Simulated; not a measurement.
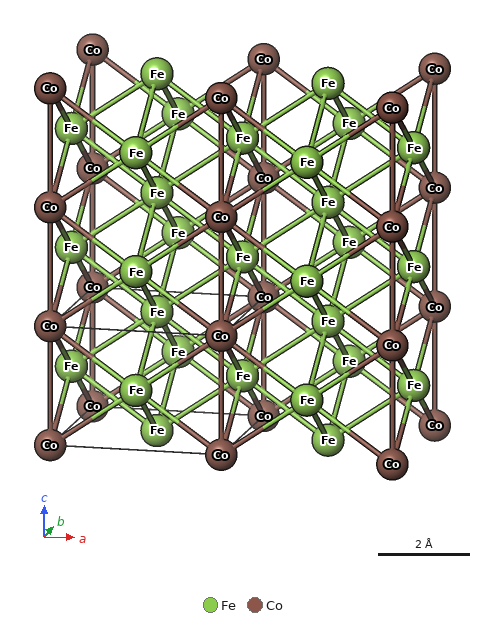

**Figure 1.** The structure (ball-and-stick view of the cell of the calculation, repeated 2 × 1 × 3, seen slightly off an axis).

**Run report: Fe₃Co, single-point calculation**

System: Fe₃Co (4 atoms in the cell).
Method: DFT LDA, scalar-relativistic, plane waves, PAW, PAW set soft_1, spin-polarised.

The structure derives from a Materials Project entry. Figures and captions count atoms from 1; the log counts them from 0 in places.

### Input
```yaml
crystal:
  lattice:
    - [3.9128358, 0.0, 0.0]
    - [0.0, 3.9128358, 0.0]
    - [0.0, 0.0, 2.7101]
  atoms:
    - { symbol: Fe, position: [0.5, 0.5, 0.0], spin: 2.34 }
    - { symbol: Fe, position: [0.5, 0.0, 0.5], spin: 2.66 }
    - { symbol: Fe, position: [0.0, 0.5, 0.5], spin: 2.66 }
    - { symbol: Co, position: [0.0, 0.0, 0.0], spin: 1.9 }
basis:
  ecutwfc: 520.0
kpoints:
  mp_grid: { grid: [10, 10, 14] }
hamiltonian:
  xc: lda
  pseudopotentials: { kind: paw, paw: { folder: soft_1 } }
scf:
  occupations: { method: gaussian, width: 0.15 }
output:
  forces: true
  stress: true
  eigenvalues: true
  populations: true
  write_density: true
  write_potential: true
  elf: true
  volumetric_format: npy
magnetization:
  spin_polarized: true
```

Machine: 4 threads of Intel Xeon @ 2.50GHz (Skylake/Cascade Lake), 32 GiB of memory available, shared host.

Launch command:
```bash
dft run input.yaml --threads 4 --pin off --max-ram 8192MiB --backend cpu --events-out ev --progress --plain --runs-dir out
```

### The program's output
```
Warning: [file] the record states the generating functional pbe (its physics header spells it `PBE`), which answers neither for hamiltonian.xc's functional nor for the lda family's — results may be inconsistent (PPs are generated against a specific XC)
Warning: [file] the record states the generating functional pbe (its physics header spells it `PBE`), which answers neither for hamiltonian.xc's functional nor for the lda family's — results may be inconsistent (PPs are generated against a specific XC)
Engine: dft, x86_64-unknown-linux-gnu
Pseudopotentials: kind: paw
Pseudopotential: Fe, paw, valence charge 16, recommended cutoff 420 eV (normal), [file]
Pseudopotential: Co, paw, valence charge 17, recommended cutoff 420 eV (normal), [file]
Functional definition: SPW92
  exchange = slater_x
  correlation = pw_c
Crystal: 4 atoms, lattice volume = 41.492 Å³
Basis set: ecut = 520 eV, 1107 PW (Γ)
Bands: 45, of which v1, the nominal top of the filled ones, is band 33 counted from 1 (32 counted from 0)
Symmetry: 16 space group operations
Space group: P4/mmm (ITA 123), of the structure as read, at distance tolerance 3.5e-5 Å
Magnetic group: BNS 123.339 (UNI 999), of the structure as read, at distance tolerance 3.5e-5 Å
k-points: 168 of 1400
Non-local potential: Fe, projectors of the file, l = 0: 3, l = 1: 2, l = 2: 3, l = 3: 1
Non-local potential: Co, projectors of the file, l = 0: 3, l = 1: 2, l = 2: 3, l = 3: 1
PAW form: soft (Blöchl's): semilocal exchange-correlation on the pseudo side does not see the compensation charge
PAW frozen core: Fe, regenerated for the run's functional, and the local potential with it (the file was generated under x = pbe(κ = 0.804, μ = 0.2195149727645171), c = pbe(β = 0.06672455060314922))
PAW frozen core: Co, regenerated for the run's functional, and the local potential with it (the file was generated under x = pbe(κ = 0.804, μ = 0.2195149727645171), c = pbe(β = 0.06672455060314922))
PAW one-centre angular grid: Fe, 590 points (default); XC on 64 Gauss nodes
PAW one-centre angular grid: Co, 590 points (default); XC on 64 Gauss nodes
Initial density: superposition of atomic densities (chi_scale 0.1, normalization cell)
Starting moments: Σ|m| = 9.56 μB on 4 of 4 sites
Initial wavefunctions: pseudopotential atomic-orbital guess
Functional: x = slater, c = lda
SCF iter   1: F=—  HF=-18322.241584 eV  |F-HF|=—  |Δ(HF+E_count)|=         —  Δρ=9.41e-2 (↑9.41e-2 ↓7.35e-2)  dr2=6.47e0  dr2_m=4.99e-1  M=7.899 μB ∫|m|=7.954 μB  β_m=0.30  ethr=3.10e-3  ⟨swp⟩=5.3  Hψ=48050  notcnv=0  defer=124
Mixer restart at iter 1: flushing history
preconditioner: auto → Kerker (q_TF=auto, 2.940 Å⁻¹)  [metal: Δε(μ)=0.001 eV  Ē_g=8.505 eV  σ=0.150 eV  W_gap=0.00  n_scr=18 (ndim 8)  ℏωp=33.1 eV  f_vac=0.000  D(μ)=4.53/eV (n_scr^D=62)]
spin=Collinear: Kerker preconditioning applied to the charge; magnetization (m = ρ↑ − ρ↓) channel mixes plain (no charge-response kernel on spin).
SCF iter   2: F=—  HF=-18319.698042 eV  |F-HF|=—  |Δ(HF+E_count)|=    2.54e0  Δρ=4.16e-2 (↑1.86e-2 ↓4.16e-2)  dr2=6.55e-1  dr2_m=1.89e-1  M=8.535 μB ∫|m|=8.632 μB  β_m=0.35  ethr=3.10e-3  ⟨swp⟩=3.1  Hψ=28284  notcnv=0  defer=1248
SCF iter   3: F=—  HF=-18320.802939 eV  |F-HF|=—  |Δ(HF+E_count)|=    1.10e0  Δρ=2.06e-2 (↑1.99e-2 ↓2.06e-2)  dr2=5.31e-2  dr2_m=1.23e-1  M=8.654 μB ∫|m|=8.797 μB  β_m=0.61  ethr=1.01e-3  ⟨swp⟩=2.0  Hψ=18819  notcnv=0  defer=1252
SCF iter   4: F=—  HF=-18322.246684 eV  |F-HF|=—  |Δ(HF+E_count)|=    1.44e0  Δρ=2.18e-2 (↑2.18e-2 ↓1.40e-2)  dr2=2.21e-1  dr2_m=3.74e-2  M=8.640 μB ∫|m|=8.833 μB  β_m=0.70  ethr=8.17e-5  ⟨swp⟩=2.6  Hψ=27486  notcnv=0  defer=1251
SCF iter   5: F=—  HF=-18322.526214 eV  |F-HF|=—  |Δ(HF+E_count)|=   2.80e-1  Δρ=1.79e-2 (↑1.79e-2 ↓2.88e-3)  dr2=1.17e-1  dr2_m=2.38e-2  M=8.653 μB ∫|m|=8.864 μB  β_m=0.64  ethr=8.17e-5  ⟨swp⟩=2.3  Hψ=30146  notcnv=0  defer=1255
SCF iter   6: F=—  HF=-18322.563877 eV  |F-HF|=—  |Δ(HF+E_count)|=   3.77e-2  Δρ=3.38e-3 (↑3.38e-3 ↓1.25e-3)  dr2=3.56e-3  dr2_m=1.48e-3  M=8.575 μB ∫|m|=8.789 μB  β_m=0.82  ethr=8.17e-5  ⟨swp⟩=2.2  Hψ=26625  notcnv=0  defer=1259
SCF iter   7: F=—  HF=-18322.566111 eV  |F-HF|=—  |Δ(HF+E_count)|=   2.23e-3  Δρ=1.39e-3 (↑1.39e-3 ↓4.20e-4)  dr2=9.24e-4  dr2_m=1.58e-4  M=8.568 μB ∫|m|=8.785 μB  β_m=0.78  ethr=5.48e-6  ⟨swp⟩=2.1  Hψ=20801  notcnv=0  defer=1253
SCF iter   8: F=—  HF=-18322.566346 eV  |F-HF|=—  |Δ(HF+E_count)|=   2.35e-4  Δρ=3.85e-4 (↑3.67e-4 ↓3.85e-4)  dr2=2.01e-4  dr2_m=3.84e-6  M=8.562 μB ∫|m|=8.780 μB  β_m=0.68  ethr=1.42e-6  ⟨swp⟩=2.0  Hψ=19753  notcnv=0  defer=1254
SCF iter   9: F=—  HF=-18322.566320 eV  |F-HF|=—  |Δ(HF+E_count)|=   2.60e-5  Δρ=2.65e-4 (↑2.65e-4 ↓1.16e-4)  dr2=3.35e-5  dr2_m=4.90e-6  M=8.562 μB ∫|m|=8.780 μB  β_m=0.70  ethr=3.09e-7  ⟨swp⟩=2.2  Hψ=21794  notcnv=0  defer=1250
SCF iter  10: F=—  HF=-18322.566326 eV  |F-HF|=—  |Δ(HF+E_count)|=   6.31e-6  Δρ=1.31e-4 (↑7.03e-5 ↓1.31e-4)  dr2=9.28e-6  dr2_m=9.17e-7  M=8.561 μB ∫|m|=8.778 μB  β_m=0.85  ethr=5.16e-8  ⟨swp⟩=2.0  Hψ=20073  notcnv=0  defer=1250
SCF iter  11: F=—  HF=-18322.566329 eV  |F-HF|=—  |Δ(HF+E_count)|=   2.71e-6  Δρ=8.25e-5 (↑6.00e-5 ↓8.25e-5)  dr2=5.10e-6  dr2_m=3.99e-7  M=8.561 μB ∫|m|=8.779 μB  β_m=0.83  ethr=1.43e-8  ⟨swp⟩=2.1  Hψ=20058  notcnv=0  defer=1250
SCF iter  12: F=—  HF=-18322.566327 eV  |F-HF|=—  |Δ(HF+E_count)|=   1.24e-6  Δρ=6.93e-5 (↑6.93e-5 ↓4.79e-5)  dr2=2.70e-6  dr2_m=2.41e-7  M=8.560 μB ∫|m|=8.778 μB  β_m=0.77  ethr=7.84e-9  ⟨swp⟩=2.0  Hψ=26112  notcnv=0  defer=1250
SCF iter  13: F=—  HF=-18322.566328 eV  |F-HF|=—  |Δ(HF+E_count)|=   3.40e-7  Δρ=3.21e-5 (↑3.21e-5 ↓2.32e-5)  dr2=5.74e-7  dr2_m=7.36e-8  M=8.561 μB ∫|m|=8.778 μB  β_m=0.89  ethr=4.15e-9  ⟨swp⟩=2.1  Hψ=18165  notcnv=0  defer=1250
SCF iter  14: F=—  HF=-18322.566328 eV  |F-HF|=—  |Δ(HF+E_count)|=   3.75e-8  Δρ=1.20e-5 (↑1.00e-5 ↓1.20e-5)  dr2=1.31e-7  dr2_m=9.58e-10  M=8.561 μB ∫|m|=8.779 μB  β_m=0.68  ethr=8.83e-10  ⟨swp⟩=2.1  Hψ=20267  notcnv=0  defer=1250
SCF iter  15: F=—  HF=-18322.566328 eV  |F-HF|=—  |Δ(HF+E_count)|=   1.21e-8  Δρ=1.63e-6 (↑1.52e-6 ↓1.63e-6)  dr2=3.02e-9  dr2_m=5.61e-11  M=8.561 μB ∫|m|=8.779 μB  β_m=0.79  ethr=2.01e-10  ⟨swp⟩=2.0  Hψ=19291  notcnv=0  defer=1250
SCF iter  16: F=-18322.566328 eV  HF=-18322.566328 eV  |F-HF|=6.62e-10  |Δ(HF+E_count)|=  2.29e-10  Δρ=1.01e-6 (↑3.82e-7 ↓1.01e-6)  dr2=7.19e-10  dr2_m=4.18e-11  M=8.561 μB ∫|m|=8.779 μB  ethr=4.64e-12  ⟨swp⟩=9.9  Hψ=95109  notcnv=0
SCF 1 converged in 16 iterations: F = -18322.566328 eV  dr2 = 7.19e-10
  greatest PAW one-centre occupation: 1.002 electrons in one spin orbital (limit 2), on the Co atom at site 3 (counted from 0), in its partial waves of l = 1
```

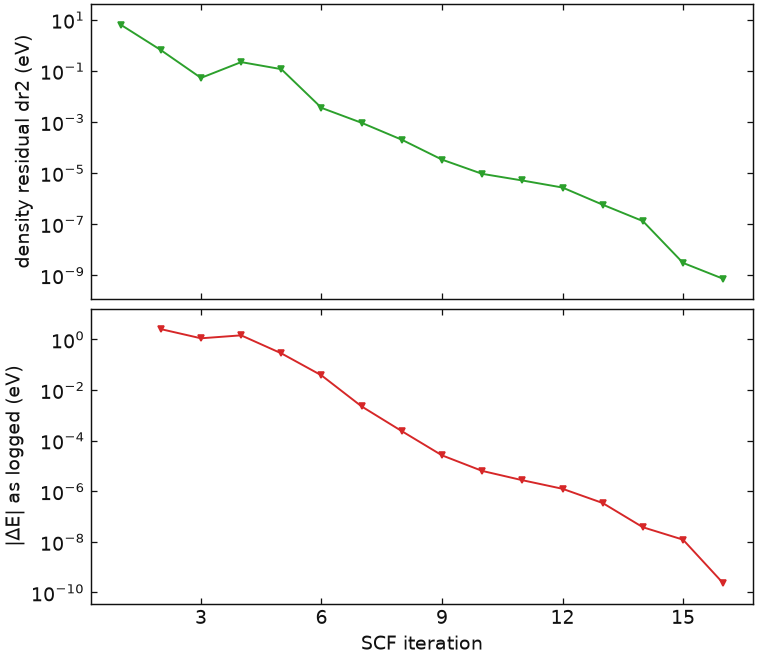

**Figure 2.** Convergence of the self-consistent field: density residual dr2 and size of the energy change against the SCF iteration. The residual comes down, with one marked jump up, by a factor of about 4, at step 4.

```
SCF converged after 16 iterations
Magnetization: 8.5607 μB (36.7803 up, 28.2197 down)
Absolute magnetization: 8.7804 μB (∫|ρ↑−ρ↓|, with the PAW one-centre terms)
Spin contamination: 0.0848 ħ² per cell (⟨S²⟩ above its minimum at these occupations)
Per-site moments (μB) at R_I (Å): [(2.0954164621623192, 0.9816920664735189), (2.3825445443195243, 0.9816920664735189), (2.382544544319527, 0.9816920664735189), (1.7085606689223791, 0.9816920664735189)]
Free energy (F): -18322.566328 eV
Harris-Foulkes:  -18322.566328 eV  (|F-HF|=6.62e-10)
Internal energy: -18322.530591 eV  (E = F + TS)
E sigma→0 (E₀):  -18322.548460 eV
Entropy (-TS):   -0.035736 eV (-8.934 meV/atom)
Fermi energy:    20.160650 eV
--- Per-component energies (eV) ---
  E_band       = -782.601329
  E_kinetic    = 1293.195109
  E_local      = -8614.109311  (includes V_loc(G=0)·N_el)
  E_nonlocal   = 1321.253071
  E_hartree    = 3648.939329
  E_xc         = -425.557275
  E_vxc        = -549.561893  (∫ρ·V_xc dr)
  E_paw        = -5472.643130  (= ΣΔE_a)
  E_vpaw       = -1531.254848  (= ΣTr[D̂ρ^β])
  E_aug_tail   = -0.002602  (compensation charges beyond the density's cutoff)
  E_ewald      = -10075.228642
  E_core_change = 1.622860  (= ΣΔE_core)
  E_smearing   = -0.035736  (= −TS)
  E_closure    = -0.000000  (closes the sum)
  Σ components = -18322.566328   (vs F -18322.566328, Δ=0.00e0)
--- Forces (eV/Å), atoms counted from 1 ---
  atom   1  Fe     0.00000000     0.00000000     0.00000000
  atom   2  Fe    -0.00000000    -0.00000000     0.00000000
  atom   3  Fe     0.00000000     0.00000000     0.00000000
  atom   4  Co    -0.00000000     0.00000000     0.00000000
  max |Σ_I F_I| component: 7.57e-29 eV/Å
--- Stress (GPa, compression-positive) ---
        3.175902       0.000000       0.000000
        0.000000       3.175902       0.000000
        0.000000       0.000000       6.154758
  P = ⅓ Tr σ = 4.1689 GPa (41.689 kbar)
--- Band table (eV; the first three rows and the last of 336) ---
  k-point 0 ↑: bands = ["-75.3504", "-67.4655", "-67.4363", "-67.0582", "-39.0268", "-39.0268", "-38.9979", "-34.0154", "-34.0154", "-33.8927", "-33.8927", "-33.8705", "-33.8140", "-33.3976", "-33.3936", "-33.3936", "10.7406", "14.3925", "14.4905", "14.5393", "14.6040", "16.2171", "16.2171", "17.2489", "17.4039", "17.4039", "18.5326", "18.6651", "18.8356", "19.0356", "19.1056", "19.2467", "19.9347", "19.9347", "20.0999", "20.0999", "20.1283", "20.5404", "20.5404", "27.6381", "27.7651", "29.9202", "29.9202", "30.7607", "36.1741"]
  k-point 1 ↑: bands = ["-75.3501", "-67.4643", "-67.4358", "-67.0584", "-39.0261", "-39.0261", "-39.0013", "-34.0106", "-34.0106", "-33.8917", "-33.8917", "-33.8740", "-33.8194", "-33.4052", "-33.3986", "-33.3986", "10.8575", "14.4718", "14.5742", "14.5915", "14.6623", "16.2014", "16.2014", "17.2831", "17.3977", "17.3977", "18.5517", "18.6366", "18.8526", "19.0601", "19.1082", "19.2224", "19.2896", "19.2896", "19.9890", "19.9890", "20.0913", "21.2880", "21.2880", "27.6488", "27.7752", "29.9645", "30.1511", "30.1511", "36.2016"]
  k-point 2 ↑: bands = ["-75.3492", "-67.4611", "-67.4344", "-67.0588", "-39.0243", "-39.0243", "-39.0107", "-33.9974", "-33.9974", "-33.8883", "-33.8883", "-33.8840", "-33.8343", "-33.4267", "-33.4131", "-33.4131", "11.2023", "14.6937", "14.7458", "14.8133", "14.8299", "16.1596", "16.1596", "17.3833", "17.3833", "17.3843", "18.5202", "18.5202", "18.5360", "18.6060", "18.9011", "19.1152", "19.1321", "19.1661", "19.6924", "19.6924", "19.9826", "22.3636", "22.3636", "27.6885", "27.8125", "28.2538", "30.8078", "30.8078", "36.2867"]
  k-point 167 ↓: bands = ["-73.3095", "-64.7145", "-64.7145", "-64.6678", "-37.1108", "-37.0580", "-37.0580", "-31.6077", "-31.4810", "-31.4810", "-31.2725", "-31.2081", "-31.1788", "-31.0240", "-31.0240", "-30.9756", "15.6274", "15.7149", "15.7149", "15.7488", "17.5533", "17.7274", "17.7274", "17.8962", "20.5021", "20.6310", "20.6936", "20.6936", "20.7410", "20.8796", "21.2453", "21.2453", "21.5201", "21.7979", "21.7979", "21.8331", "22.2827", "22.6165", "22.6165", "22.9003", "29.0530", "29.3864", "29.3864", "29.6096", "38.7656"]
--- Löwdin populations: 4 sites ---
  site symbol       q [e]    m [muB]
     0     Fe     15.8403     2.1594
     1     Fe     15.7798     2.4496
     2     Fe     15.7798     2.4496
     3     Co     16.7270     1.6930
  spilling = 0.013432 (of n_electrons = 65.000000)
```

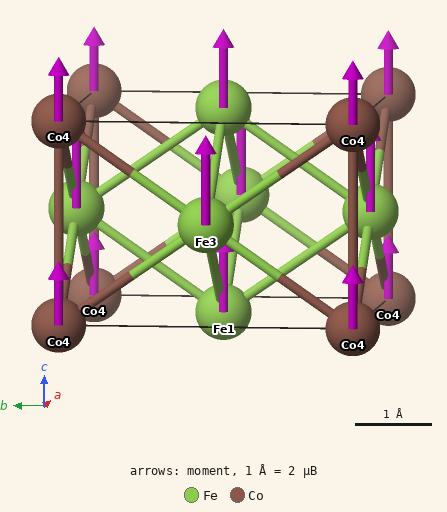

**Figure 3.** Magnetic moments of the sites as pink arrows (ball-and-stick view of the cell of the calculation, seen at an oblique angle; atoms are numbered from 1 in the order of the input); small moments hardly show. The run is collinear, so the axis drawn is arbitrary. Site moments: Fe2, Fe3 (2.38 μB); Fe1 (2.10 μB); Co4 (1.71 μB). They are counted near the atoms and needn't add up to the moment of the cell.

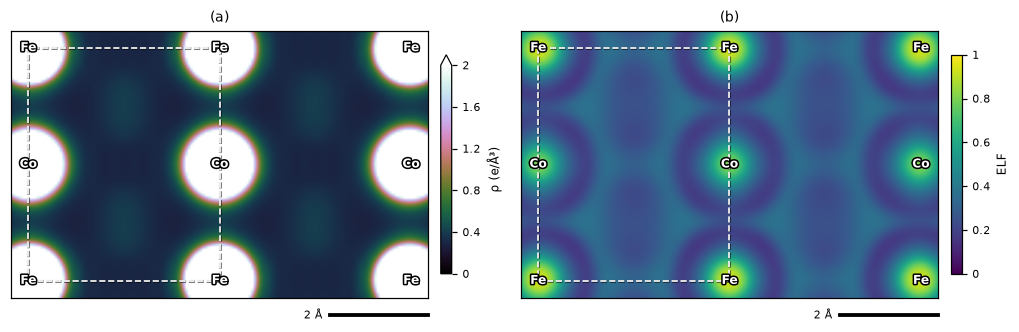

**Figure 4.** (a) valence pseudo-density; (b) ELF on the (101) plane of the conventional cell. Atoms in the plane: Fe and Co. Fe–Co (2.38 Å): ρ is about 0.4 e/Å³ halfway; the ELF is about 0.25 at the midpoint (no shared electron pair). Away from the nuclei the density in this plane falls to 0.28 e/Å³ at its lowest. The strong features right at Fe and Co lie inside the PAW spheres (semicore, d or f shells) and say nothing about bonding. The fields are those of the smooth PAW valence density.

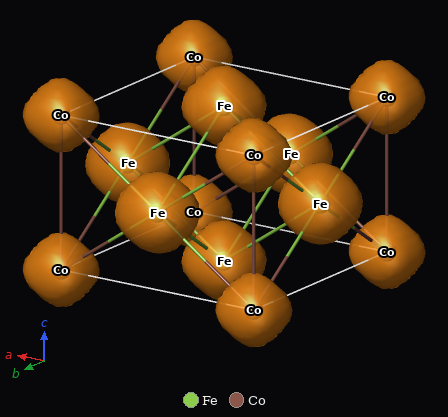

**Figure 5.** Isosurface of the spin density at +0.5 e/Å³ (orange), seen at an oblique angle. Sticks mark near contacts. The outline is the cell set on symmetry axes. The cell of the calculation (4 atoms) carries 8.6 μB net.

### Results in brief

```csv
quantity,value
outcome,converged
space group (tolerance 0.01 Å),P4/mmm (123)
electrons treated,65
free energy,−18322.5663 eV
Fermi energy,20.161 eV
gap on the k-point mesh,none (metallic)
net moment of the cell,8.56 μB
integrated absolute moment,8.78 μB
pressure,4.17 GPa
largest force (length of the vector),under 0.001 eV/Å
wall time,25 s (CPU time 94 s)
peak memory,0.99 GiB
```

### Remarks

The electronic state found may not be the lowest one. The program warns: the PAW datasets were made with another functional.
